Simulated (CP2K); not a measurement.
# SeO2 (selenium dioxide) at PBE/def2-TZVPP

Aim: the vertical singlet–triplet gap of SeO2 (selenium dioxide) at PBE/def2-TZVPP, from 2 runs. 

Program for the calculation: CP2K 2026.2.

3 further runs of the same task are left out: 1 that didn't finish, 2 set aside as unsound or not needed.

**Experimental background.**

From NIST CCCBDB, for the gas: dipole moment 2.62 D.

The runs below are set against these values where they give the same quantity.

## Step 1: The molecule

SeO2: 3 atoms, total charge 0, spin state singlet. As SMILES, `O=[Se]=O`. The coordinates come from a PBE0-D4/def2-TZVP relaxation.

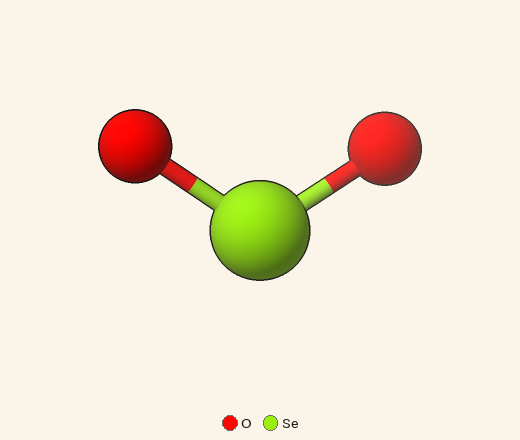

The structure, seen from a chosen angle (oxygen red, selenium green).

## Step 2: The energy at PBE/def2-TZVPP

Input file molecule.inp:

```
&FORCE_EVAL
  METHOD QS
  &DFT
    BASIS_SET_FILE_NAME ./def2_tzvpp.basis
    POTENTIAL_FILE_NAME POTENTIAL
    &QS
      METHOD GAPW
      EPS_DEFAULT 1.0E-10
    &END QS
    &MGRID
      CUTOFF 280
      REL_CUTOFF 50
      NGRIDS 4
    &END MGRID
    &POISSON
      PERIODIC NONE
      POISSON_SOLVER MULTIPOLE
    &END POISSON
    &SCF
      SCF_GUESS ATOMIC
      EPS_SCF 1.0E-06
      MAX_SCF 30
      &OT
        MINIMIZER DIIS
        PRECONDITIONER FULL_ALL
      &END OT
      &OUTER_SCF
        EPS_SCF 1.0E-06
        MAX_SCF 8
      &END OUTER_SCF
    &END SCF
    &XC
      &XC_FUNCTIONAL
        &GGA_X_PBE
        &END GGA_X_PBE
        &GGA_C_PBE
        &END GGA_C_PBE
      &END XC_FUNCTIONAL
    &END XC
    &PRINT
      &MOMENTS
        PERIODIC F
        REFERENCE COM
        MAX_MOMENT 1
      &END MOMENTS
      &MO_CUBES
        NLUMO 3
        NHOMO -1
        WRITE_CUBE F
      &END MO_CUBES
      &LOWDIN ON
      &END LOWDIN
      &HIRSHFELD OFF
      &END HIRSHFELD
    &END PRINT
  &END DFT
  &SUBSYS
    &CELL
      ABC 8 9.7 7.4
      PERIODIC NONE
    &END CELL
    &COORD
      UNIT bohr
      O      0.8503768    -2.4403167     0.1792216
      Se    -0.9748719    -0.1279345    -0.4937287
      O      0.1244952     2.5682701     0.3145260
    &END COORD
    &TOPOLOGY
      &CENTER_COORDINATES
      &END CENTER_COORDINATES
    &END TOPOLOGY
    &KIND O
      BASIS_SET def2-TZVPP
      POTENTIAL ALL
      LEBEDEV_GRID 194
      RADIAL_GRID 100
    &END KIND
    &KIND Se
      BASIS_SET def2-TZVPP
      POTENTIAL ALL
      LEBEDEV_GRID 194
      RADIAL_GRID 100
    &END KIND
  &END SUBSYS
&END FORCE_EVAL

&GLOBAL
  PROJECT_NAME molecule
  RUN_TYPE ENERGY
  PRINT_LEVEL MEDIUM
&END GLOBAL
```

Started as:

```bash
$ OMP_NUM_THREADS=1 cp2k.psmp -i molecule.inp -o molecule.out
```

Output:

```text
CP2K| version string:                                       CP2K version 2026.2
[...]
 GLOBAL| Method name                                                        CP2K
[...]
 GLOBAL| Run type                                                         ENERGY
[...]
 DFT| Spin restricted Kohn-Sham (RKS) calculation                            RKS
 DFT| Multiplicity                                                             1
[...]
 DFT| Charge                                                                   0
[...]
 FUNCTIONAL| GGA_X_PBE:
[...]
 FUNCTIONAL| GGA_C_PBE:
[...]
 QS| Method:                                                                GAPW
[...]
 QS| Density cutoff [a.u.]:                                                140.0
[...]
 QS| Relative density cutoff [a.u.]:                                        25.0
[...]
                             - Atoms:                                          3
[...]
                             - Spherical basis functions:                    110
[...]
 Number of electrons:                                                         50
[...]
     1 OT DIIS     0.15E+00    0.6     0.60387703     -2449.7747762222 -2.45E+03
[...]
    11 OT DIIS     0.15E+00    0.7     0.00000041     -2551.5142712316  2.25E-09
  *** SCF run converged in    11 steps ***
[...]
  Overlap energy of the core charge distribution:               0.00001766988356
  Self energy of the core charge distribution:               -785.23510180986091
  Core Hamiltonian energy:                                  -1954.98943188783460
  Hartree energy:                                              87.22262388201591
  Exchange-correlation energy:                                -19.49789166670080
[...]
                     Mulliken Population Analysis
 #  Atom  Element  Kind  Atomic population                           Net charge
       1     O        1          8.393079                             -0.393079
       2     Se       2         33.213876                              0.786124
       3     O        1          8.393045                             -0.393045
 # Total charge                             50.000000                  0.000000
[...]
  Dipole moment [Debye]
    X= -0.2296377E+01 Y= -0.3054213E+00 Z= -0.1170606E+01  Total=      2.5955630
[...]
 WARNING : did not converge in ot_eigensolver
 number of iterations          299  exceeded maximum
 current gradient / target gradient   2.2462283484533515E-004  /    1.0000000000000001E-005
[...]
 HOMO - LUMO gap [eV] :    2.760118
 ENERGY| Total FORCE_EVAL ( QS ) energy [hartree]          -2551.514271231630119
[...]
```

It took 29 s on 1 thread of Arm Neoverse V2, shared host; peak memory 0.42 GiB.

## Step 3: The triplet at the same level

Input file gas.inp:

```
&FORCE_EVAL
 METHOD Quickstep
 &DFT
  BASIS_SET_FILE_NAME ./def2_tzvpp.basis
  POTENTIAL_FILE_NAME POTENTIAL
  MULTIPLICITY 3
  UKS T
  ! Quickstep
  &QS
   METHOD GAPW
   EPS_DEFAULT 1.0E-10
  &END QS
  &MGRID
   CUTOFF 280
   REL_CUTOFF 50
   NGRIDS 4
  &END MGRID
  &POISSON
   PERIODIC NONE
   POISSON_SOLVER MULTIPOLE
  &END POISSON
  ! self-consistent field
  &SCF
   SCF_GUESS ATOMIC
   EPS_SCF 1.0E-06
   MAX_SCF 40
   &OT
    MINIMIZER DIIS
    PRECONDITIONER FULL_ALL
   &END OT
   &OUTER_SCF
    EPS_SCF 1.0E-06
    MAX_SCF 8
   &END OUTER_SCF
  &END SCF
  ! exchange and correlation
  &XC
   &XC_FUNCTIONAL
    &GGA_X_PBE
    &END GGA_X_PBE
    &GGA_C_PBE
    &END GGA_C_PBE
   &END XC_FUNCTIONAL
  &END XC
  ! extra output
  &PRINT
   &MOMENTS
    PERIODIC F
    REFERENCE COM
    MAX_MOMENT 1
   &END MOMENTS
   &MO_CUBES
    NLUMO 5
    NHOMO -1
    WRITE_CUBE F
   &END MO_CUBES
   &LOWDIN ON
   &END LOWDIN
   &HIRSHFELD OFF
   &END HIRSHFELD
   &MO_MOLDEN ON
    NDIGITS 8
    NLUMO 5
   &END MO_MOLDEN
  &END PRINT
 &END DFT
 &SUBSYS
  ! vacuum box
  &CELL
   ABC 8 9.7 7.4
   PERIODIC NONE
  &END CELL
  &COORD
   SCALED T
   O    0.56036750   0.36337990   0.51922365
   Se   0.43963250   0.48953041   0.47110068
   O    0.51235250   0.63662010   0.52889932
  &END COORD
  &KIND O
   BASIS_SET def2-TZVPP
   POTENTIAL ALL
   LEBEDEV_GRID 194
   RADIAL_GRID 100
  &END KIND
  &KIND Se
   BASIS_SET def2-TZVPP
   POTENTIAL ALL
   LEBEDEV_GRID 194
   RADIAL_GRID 100
  &END KIND
 &END SUBSYS
&END FORCE_EVAL

&GLOBAL
 PROJECT gas
 RUN_TYPE ENERGY
 PRINT_LEVEL MEDIUM
&END GLOBAL
```

Started as:

```bash
$ OMP_NUM_THREADS=1 cp2k.psmp -i gas.inp -o gas.out
```

Output:

```text
CP2K| version string:                                       CP2K version 2026.2
[...]
 GLOBAL| Method name                                                        CP2K
[...]
 GLOBAL| Run type                                                         ENERGY
[...]
 DFT| Spin unrestricted (spin-polarized) Kohn-Sham calculation               UKS
 DFT| Multiplicity                                                             3
[...]
 DFT| Charge                                                                   0
[...]
 FUNCTIONAL| GGA_X_PBE:
[...]
 FUNCTIONAL| GGA_C_PBE:
[...]
 QS| Method:                                                                GAPW
[...]
 QS| Density cutoff [a.u.]:                                                140.0
[...]
 QS| Relative density cutoff [a.u.]:                                        25.0
[...]
                             - Atoms:                                          3
[...]
                             - Spherical basis functions:                    110
[...]
 Number of electrons:                                                         26
[...]
     1 OT DIIS     0.15E+00    1.2     0.29060167     -2467.6856586535 -2.47E+03
[...]
    31 OT DIIS     0.15E+00    1.3     0.00000091     -2551.4243625324 -4.67E-09
  *** SCF run converged in    31 steps ***
[...]
  Overlap energy of the core charge distribution:               0.00001766989233
  Self energy of the core charge distribution:               -785.23510180986091
  Core Hamiltonian energy:                                  -1954.85796957027969
  Hartree energy:                                              87.22008760863893
  Exchange-correlation energy:                                -19.49792050438853
[...]
 WARNING : did not converge in ot_eigensolver
 number of iterations          299  exceeded maximum
 current gradient / target gradient   1.5921510345265903E-003  /    1.0000000000000001E-005
[...]
 WARNING : did not converge in ot_eigensolver
 number of iterations          299  exceeded maximum
 current gradient / target gradient   5.0656847969987346E-004  /    1.0000000000000001E-005
[...]
                     Mulliken Population Analysis
 #  Atom  Element  Kind  Atomic population (alpha,beta) Net charge  Spin moment
       1     O        1         4.480778     3.860337    -0.341115     0.620442
       2     Se       2        17.038531    16.279133     0.682336     0.759398
       3     O        1         4.480691     3.860530    -0.341221     0.620160
 # Total charge and spin       26.000000    24.000000     0.000000     2.000000
[...]
  Dipole moment [Debye]
    X= -0.1598841E+01 Y= -0.2148693E+00 Z= -0.8151205E+00  Total=      1.8074517
[...]
 WARNING : did not converge in ot_eigensolver
 number of iterations          299  exceeded maximum
 current gradient / target gradient   1.5922177789185724E-003  /    1.0000000000000001E-005
[...]
 HOMO - LUMO gap [eV] :    0.628848
 ENERGY| Total FORCE_EVAL ( QS ) energy [hartree]          -2551.424362532431587
[...]
```

Wall time 95 s (1 thread of Arm Neoverse V2, shared host); peak memory 0.51 GiB.

## Step 4: What came out

At PBE/def2-TZVPP:

| quantity | value |
| --- | --- |
| singlet: total energy | -2551.51427 Eh |
| singlet: dipole moment | 2.60 D |
| singlet: HOMO energy | -7.51 eV |
| singlet: LUMO energy | -4.75 eV |
| singlet: HOMO–LUMO gap | 2.76 eV |
| triplet: total energy | -2551.42436 Eh |
| triplet: dipole moment | 1.81 D |
| triplet: HOMO energy (highest over α and β) | -5.11 eV |
| triplet: ⟨S²⟩ | 2.007 |
| vertical energy of the triplet above the singlet | 2.447 eV |

What this shows: At this shape the triplet lies 2.45 eV (56 kcal/mol) above the singlet. At PBE/def2-TZVPP: The measured dipole moment is 2.62 D (NIST CCCBDB); the computed value is 0.02 D (0.9 %) too low.
